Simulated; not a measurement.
**B₂H₂F₂ (SMILES BB(F)F): single points off equilibrium**

How do the functionals fare away from a minimum? The structure is a structure displaced at random from a GFN2-xTB minimum.

Method: single points in def2-TZVPP; program: unnamed code, Gaussian basis.

Correlated methods freeze the cores. B3LYP uses VWN-RPA correlation.

**1. Where the work starts**

SMILES `BB(F)F`, 6 atoms, charge 0, spin multiplicity 1.

Atoms are counted from 1 here; the program's logs count them from 0.

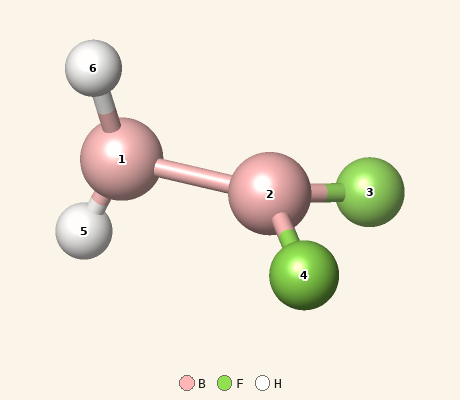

Start geometry, drawn with boron pink, fluorine green, hydrogen white; atoms are numbered from 1 in the order of the file.

Coordinates:

```
B    -0.5627    0.7137   -0.3492
B     0.4365   -0.5983    0.1927
F     0.4875   -1.7016   -0.3443
F     0.8157   -0.9616    1.4259
H    -1.4337    0.6625    0.0065
H     0.3010    1.5369   -0.5871
```

**2. CCSD(T)/def2-TZVPP**

Input file run/in.yaml:

```yaml
crystal:
  periodic: [false, false, false]
  atoms:
    - {symbol: B, position_ang: [-0.562700, 0.713700, -0.349200]}
    - {symbol: B, position_ang: [0.436500, -0.598300, 0.192700]}
    - {symbol: F, position_ang: [0.487500, -1.701600, -0.344300]}
    - {symbol: F, position_ang: [0.815700, -0.961600, 1.425900]}
    - {symbol: H, position_ang: [-1.433700, 0.662500, 0.006500]}
    - {symbol: H, position_ang: [0.301000, 1.536900, -0.587100]}
basis:
  gaussian: {orbitals: def2-TZVPP}
correlation: {method: ccsd_t}
output: {forces: true}
```

No record of the launch command was kept for these runs.

Output:

```text
Functional definition: HF
  name "HF"
  cite "Fock, Z. Phys. 61, 126 (1930) doi:10.1007/BF01340294"
  parent pbe
  exchange = exact_x
  correlation = 0
956 factors; integrals over basis functions are off by at most 1.2e-3 eV
mean field evaluation 1: about -6787.0882 eV, gradient 3.5e1 eV
mean field evaluation 2: about -6787.0917 eV, gradient 3.5e1 eV
mean field evaluation 4: about -6789.3825 eV, gradient 2.5e0 eV
mean field evaluation 8: about -6789.4086 eV, gradient 3.1e-4 eV
mean field evaluation 16: about -6789.4059 eV, gradient 2.1e-1 eV
mean field -6789.40856594 eV, -249.5061627721 hartree, gradient 2.1e-6 eV, S^2 0.000000; 0 other end points of the search recorded, 0 dependent functions left out
4 core orbitals not correlated: weight in the atoms' cores, before any rotation towards them, 1.000 or more for the frozen orbitals, at most 0.000 for the correlated occupied ones
reference -6789.40856594 eV, -249.5061627721 hartree; 11, 11 occupied and 137, 137 virtual orbitals, 956 factors
second order -18.60511883 eV of doubles, -0.00000000 eV of singles
cycle   1  -18.73023022 eV  change   -1.3e-1 eV  update   9.0e-2
cycle   2  -19.11954780 eV  change   -3.9e-1 eV  update   2.6e-2
cycle   3  -19.21860465 eV  change   -9.9e-2 eV  update   1.5e-2
cycle   4  -19.20583531 eV  change    1.3e-2 eV  update   3.7e-3
cycle   5  -19.20273592 eV  change    3.1e-3 eV  update   1.9e-3
cycle   6  -19.20398958 eV  change   -1.3e-3 eV  update   6.7e-4
cycle   7  -19.20406441 eV  change   -7.5e-5 eV  update   3.0e-4
cycle   8  -19.20391112 eV  change    1.5e-4 eV  update   1.3e-4
cycle   9  -19.20393392 eV  change   -2.3e-5 eV  update   5.5e-5
cycle  10  -19.20397892 eV  change   -4.5e-5 eV  update   2.7e-5
cycle  11  -19.20394493 eV  change    3.4e-5 eV  update   1.5e-5
cycle  12  -19.20395568 eV  change   -1.1e-5 eV  update   8.3e-6
cycle  13  -19.20395552 eV  change    1.6e-7 eV  update   3.2e-6
perturbative correction -0.55659477 eV, -0.0204544805 hartree
the calculation of the forces begins
Total energy: -6809.16911623 eV, -250.2323496009 hartree
Atom 0 at    -0.562700     0.713700    -0.349200 Å, force    13.726567     0.204762    -1.994796 eV/Å
Atom 1 at     0.436500    -0.598300     0.192700 Å, force    -1.879532     1.776428     3.192559 eV/Å
Atom 2 at     0.487500    -1.701600    -0.344300 Å, force     0.120597    -5.486154    -6.234785 eV/Å
Atom 3 at     0.815700    -0.961600     1.425900 Å, force     0.696151     2.832490     2.519326 eV/Å
Atom 4 at    -1.433700     0.662500     0.006500 Å, force   -11.209994     0.065124     3.293443 eV/Å
Atom 5 at     0.301000     1.536900    -0.587100 Å, force    -1.453789     0.607350    -0.775746 eV/Å
Dipole moment:    -0.155801     0.292417    -0.298193 e Å
```

Run time: 74 s. Hardware: 4 threads, shared host; peak memory 2 GiB.

**3. PBE0-D4/def2-TZVPP**

Changes to run/in.yaml since step 2:

```diff
@@ -11,3 +11,3 @@
   gaussian: {orbitals: def2-TZVPP}
-correlation: {method: ccsd_t}
-output: {forces: true}
+hamiltonian: {xc: pbe0, dispersion: d4}
+output: {forces: true, orbitals: {seedname: orbitals}}
```

The log in run was not kept; the run's report gives a total energy of -6813.872804 eV.

Wall time 0.95 s (4 threads, shared host); peak memory 0.23 GiB.

**4. wB97M-V/def2-TZVPP**

Changes to run/in.yaml since step 3:

```diff
@@ -11,3 +11,3 @@
   gaussian: {orbitals: def2-TZVPP}
-hamiltonian: {xc: pbe0, dispersion: d4}
-output: {forces: true, orbitals: {seedname: orbitals}}
+hamiltonian: {xc: {name: wB97M-V}}
+output: {forces: true}
```

The log in run was not kept; the run's report gives a total energy of -6819.078188 eV.

It took 3.3 s on 4 threads, shared host; peak memory 0.3 GiB.

**5. r2SCAN-D4/def2-TZVPP**

Changes to run/in.yaml since step 4:

```diff
@@ -11,3 +11,3 @@
   gaussian: {orbitals: def2-TZVPP}
-hamiltonian: {xc: {name: wB97M-V}}
+hamiltonian: {xc: r2scan, dispersion: d4}
 output: {forces: true}
```

Output:

```text
Functional definition: r2SCAN
  name "r2SCAN"
  cite "Furness, Kaplan, Ning, Perdew & Sun, J. Phys. Chem. Lett. 11, 8208 (2020) doi:10.1021/acs.jpclett.0c02405"
  cite "Furness, Kaplan, Ning, Perdew & Sun, J. Phys. Chem. Lett. 11, 9248 (2020) doi:10.1021/acs.jpclett.0c03077"
  parent r2scan
  parameter k0 = 0.174
  parameter k1 = 0.065
  parameter a1 = 4.9479
  exchange = r2scan_x(k0 = k0, k1 = k1, a1 = a1)
  correlation = r2scan_c
768 factors; their error is unknown
mean field evaluation 1: about -6814.3750 eV, gradient 4.5e1 eV
mean field evaluation 2: about -6812.5068 eV, gradient 6.2e1 eV
mean field evaluation 4: about -6817.7993 eV, gradient 1.7e0 eV
mean field evaluation 8: about -6817.8078 eV, gradient 3.9e-2 eV
mean field evaluation 16: about -6817.7946 eV, gradient 1.5e-4 eV
mean field -6817.79458718 eV, -250.5493298118 hartree, gradient 2.5e-5 eV, S^2 0.000000; 0 other end points of the search recorded, 0 dependent functions left out
the calculation of the forces begins
reference -6817.79460057 eV, -250.5493303037 hartree; 15, 15 occupied and 137, 137 virtual orbitals, 768 factors
Total energy: -6817.81093264 eV, -250.5499304963 hartree
Atom 0 at    -0.562700     0.713700    -0.349200 Å, force    13.696152     0.158699    -1.982884 eV/Å
Atom 1 at     0.436500    -0.598300     0.192700 Å, force    -1.960074     1.935899     3.040356 eV/Å
Atom 2 at     0.487500    -1.701600    -0.344300 Å, force     0.119279    -5.378057    -6.102360 eV/Å
Atom 3 at     0.815700    -0.961600     1.425900 Å, force     0.686005     2.753477     2.492733 eV/Å
Atom 4 at    -1.433700     0.662500     0.006500 Å, force   -11.129621    -0.001440     3.306802 eV/Å
Atom 5 at     0.301000     1.536900    -0.587100 Å, force    -1.411741     0.531421    -0.754648 eV/Å
Dipole moment:    -0.142110     0.261288    -0.284380 e Å
```

Wall time 1.6 s (4 threads, shared host); peak memory 0.16 GiB.

**6. PBE-D4/def2-TZVPP**

Changes to run/in.yaml since step 5:

```diff
@@ -11,3 +11,3 @@
   gaussian: {orbitals: def2-TZVPP}
-hamiltonian: {xc: r2scan, dispersion: d4}
+hamiltonian: {xc: pbe, dispersion: d4}
 output: {forces: true}
```

The log in run was not kept; the run's report gives a total energy of -6813.427849 eV.

Wall time 0.8 s (4 threads, shared host); peak memory 0.14 GiB.

**7. B3LYP-D4/def2-TZVPP**

Changes to run/in.yaml since step 6:

```diff
@@ -11,3 +11,3 @@
   gaussian: {orbitals: def2-TZVPP}
-hamiltonian: {xc: pbe, dispersion: d4}
+hamiltonian: {xc: {name: B3LYP}, dispersion: d4}
 output: {forces: true}
```

The log in run was not kept; the run's report gives a total energy of -6821.566414 eV.

Wall time 1.1 s (4 threads, shared host); peak memory 0.23 GiB.

**8. BHLYP-D4/def2-TZVPP**

Changes to run/in.yaml since step 7:

```diff
@@ -11,3 +11,3 @@
   gaussian: {orbitals: def2-TZVPP}
-hamiltonian: {xc: {name: B3LYP}, dispersion: d4}
+hamiltonian: {xc: {name: BHLYP}, dispersion: d4}
 output: {forces: true}
```

Output:

```text
Functional definition: BHLYP
  name "BHLYP"
  cite "Becke, J. Chem. Phys. 98, 1372 (1993) doi:10.1063/1.464304"
  cite "Becke, Phys. Rev. A 38, 3098 (1988) doi:10.1103/PhysRevA.38.3098"
  cite "Lee, Yang & Parr, Phys. Rev. B 37, 785 (1988) doi:10.1103/PhysRevB.37.785"
  parameter a = 0.5
  exchange = (1 - a)*b88_x + a*exact_x
  correlation = lyp_c
886 factors; their error is unknown
mean field evaluation 1: about -6816.2994 eV, gradient 4.0e1 eV
mean field evaluation 2: about -6816.5012 eV, gradient 4.2e1 eV
mean field evaluation 4: about -6818.6496 eV, gradient 9.3e-1 eV
mean field evaluation 8: about -6818.7006 eV, gradient 3.7e-2 eV
mean field evaluation 16: about -6818.7006 eV, gradient 1.7e-5 eV
mean field -6818.70064107 eV, -250.5826266779 hartree, gradient 1.7e-5 eV, S^2 0.000000; 0 other end points of the search recorded, 0 dependent functions left out
the calculation of the forces begins
reference -6818.70079876 eV, -250.5826324731 hartree; 15, 15 occupied and 137, 137 virtual orbitals, 886 factors
Total energy: -6818.78044709 eV, -250.5855594953 hartree
Atom 0 at    -0.562700     0.713700    -0.349200 Å, force    13.815457     0.205022    -1.804356 eV/Å
Atom 1 at     0.436500    -0.598300     0.192700 Å, force    -1.898425     1.087390     3.302601 eV/Å
Atom 2 at     0.487500    -1.701600    -0.344300 Å, force     0.138612    -4.773655    -5.802565 eV/Å
Atom 3 at     0.815700    -0.961600     1.425900 Å, force     0.542138     2.938573     1.907098 eV/Å
Atom 4 at    -1.433700     0.662500     0.006500 Å, force   -10.942845     0.084643     3.153120 eV/Å
Atom 5 at     0.301000     1.536900    -0.587100 Å, force    -1.654938     0.458027    -0.755899 eV/Å
Dipole moment:    -0.160928     0.316389    -0.314203 e Å
```

Wall time 1.1 s (4 threads, shared host); peak memory 0.25 GiB.

**9. Comparison**

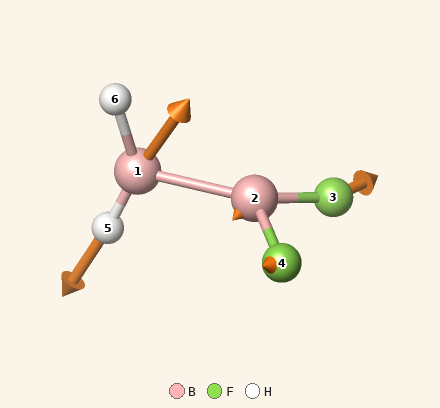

Forces at CCSD(T); the longest arrow is 13.87 eV/Å.

```tsv
method	RMS force component (eV/Å)	RMS error against CCSD(T) (eV/Å)	angle to CCSD(T) forces (°)	dipole (D)
CCSD(T)	4.903	reference	reference	2.14
PBE0-D4	4.852	0.125	1.3	2.06
wB97M-V	4.824	0.113	1.0	2.09
r2SCAN-D4	4.867	0.079	0.8	1.98
PBE-D4	4.904	0.226	2.6	1.85
B3LYP-D4	4.817	0.103	0.7	2.08
BHLYP-D4	4.785	0.315	3.5	2.28
```

Energy less the free neutral atoms in their ground states at the same level (atoms from separate runs):

Differences are taken before rounding.

```tsv
method	rung	energy less atoms (kcal/mol)	from CCSD(T) (kcal/mol)
PBE-D4	GGA	-521.6	-27.9
r2SCAN-D4	meta-GGA	-515.4	-21.7
PBE0-D4	hybrid	-510.9	-17.2
B3LYP-D4	hybrid	-511.7	-18.0
BHLYP-D4	hybrid	-496.7	-3.0
wB97M-V	range-separated hybrid	-513.6	-19.9
Hartree-Fock	wavefunction	-388.0	+105.8
MP2	wavefunction	-514.2	-20.5
CCSD	wavefunction	-486.9	+6.9
CCSD(T)	wavefunction	-493.7	0
```

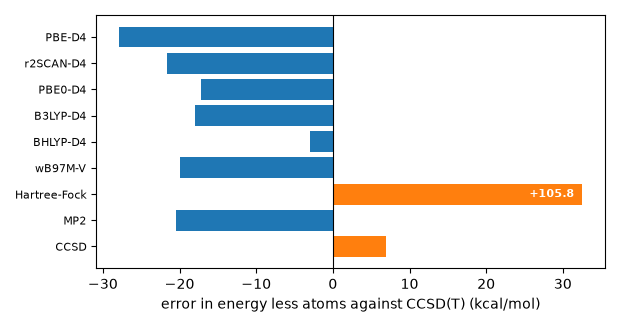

Error of each method against CCSD(T). Bars with a number in them are cut short.

Cost and force error (times from a shared host):

```tsv
method	time	RMS force error (eV/Å)
CCSD(T)	74 s	0
PBE0-D4	0.95 s	0.125
wB97M-V	3.3 s	0.113
r2SCAN-D4	1.6 s	0.079
PBE-D4	0.8 s	0.226
B3LYP-D4	1.1 s	0.103
BHLYP-D4	1.1 s	0.315
```

**10. Outcome**

```
                                  quantity                                                                                             value
energy less free atoms, CCSD(T)/def2-TZVPP                                                                                   -493.7 kcal/mol
                       RMS force component                                                              4.785 to 4.904 eV/Å over the methods
                           RMS force error  PBE0-D4 0.125, wB97M-V 0.113, r2SCAN-D4 0.079, PBE-D4 0.226, B3LYP-D4 0.103, BHLYP-D4 0.315 eV/Å
                    HOMO and LUMO, PBE0-D4                                                                                -8.57 and -2.82 eV
                             T1 diagnostic                                                                                             0.013
```

**Reading.** Against CCSD(T) the functionals' energies less atoms differ by -27.9 to -3.0 kcal/mol, PBE-D4 by -27.9 kcal/mol. The reference is not at the basis limit: in triple zeta CCSD(T) underbinds, which counts against methods that bind more; the gaps are no ranking. For forces r2SCAN-D4 does best and BHLYP-D4 worst. Frozen-core CCSD(T) forces in triple zeta carry basis errors of their own, and this is one geometry, so small gaps rank nothing.
